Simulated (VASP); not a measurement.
# Band structure of YPt, by element

YPt, orthorhombic, space group Pnma (No. 62), with a = 6.951 Å, b = 4.453 Å and c = 5.477 Å. Calculated in VASP with the PBEsol functional (5 × 7 × 6 k-points). The size of the dots shows how much of each state lies on each element, as shares of the weight projected on atoms.

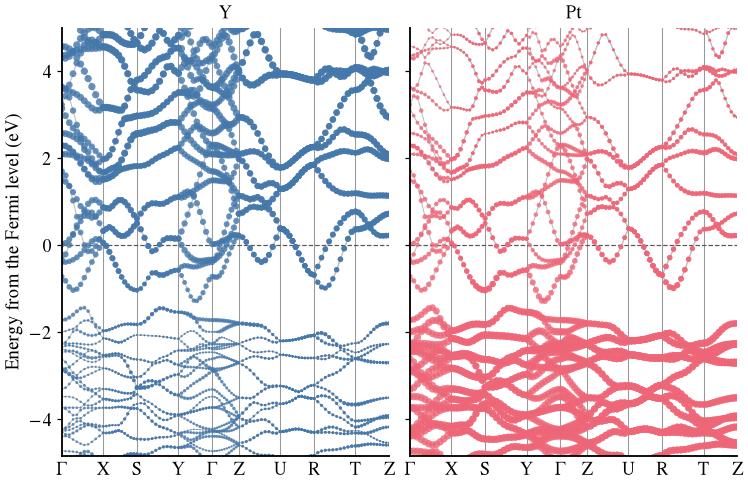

Within 0.3 eV of the Fermi level the states on these lines have 58 % of their weight on Y and 42 % on Pt. The run leaves out spin–orbit coupling, which for Pt splits and shifts bands noticeably. The structure is taken as given: this run doesn't tell whether it is the form that the compound takes at room conditions.

Run time: 78 s on 8 MPI ranks of Intel Xeon 6975P-C (Granite Rapids), shared host (VASP, SCF and bands, PBEsol, YPt, 8 atoms, k-mesh 5×7×6, cutoff 400 eV).
